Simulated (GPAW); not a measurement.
# XANES of Sc at the K edge

Sc (space group Fm3̄m, No. 225), with a = 4.520 Å. The nearest neighbours of the Sc atom in question are 12 Sc at 3.20 Å. GPAW gave the spectrum, with LDA and dipole transitions into the empty bands. One of the 13 atoms of the repeated cell carries a core hole, and the excited electron sits in the lowest empty state. The lines are broadened by a Gaussian of 0.9 eV full width that widens to 3.5 eV at 25 eV.

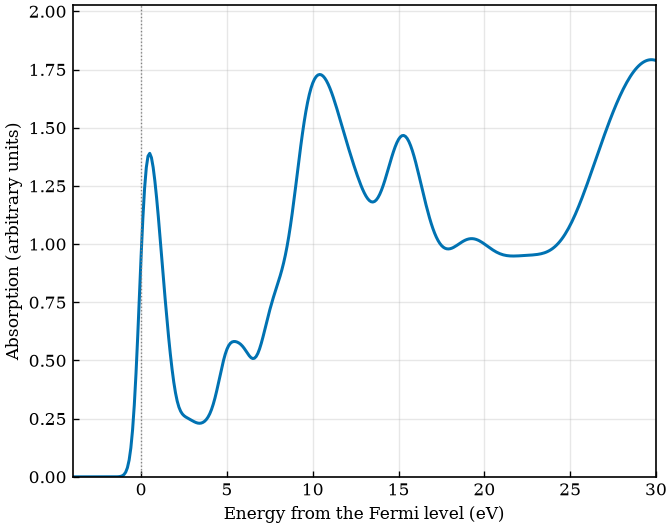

**Which states does this edge probe?** The curve maps the empty p states around the Sc atom, as the electron comes from a 1s level.

Quadrupole transitions into the 3d states, which add to the pre-edge, are left out. Only 7.1 Å part a hole from its images, so a larger cell could change the shape somewhat. This is not the usual form of Sc, which has the space group P6₃/mmc.

Values given without a source come from calculations.

What the underlying runs cost (GPAW, LDA, Sc, cutoff 430 eV), all on 4 MPI ranks of Arm Neoverse V1, shared host:

| run | atoms | k-mesh | spectrum's k-mesh | empty bands | core hole | wall time |
| --- | --- | --- | --- | --- | --- | --- |
| SCF | 1 | 9×9×9 | – | – | – | 7.1 s |
| core-level spectrum | 13 | 3×3×3 | 4×4×4 | 246 | XCH | 14 min |
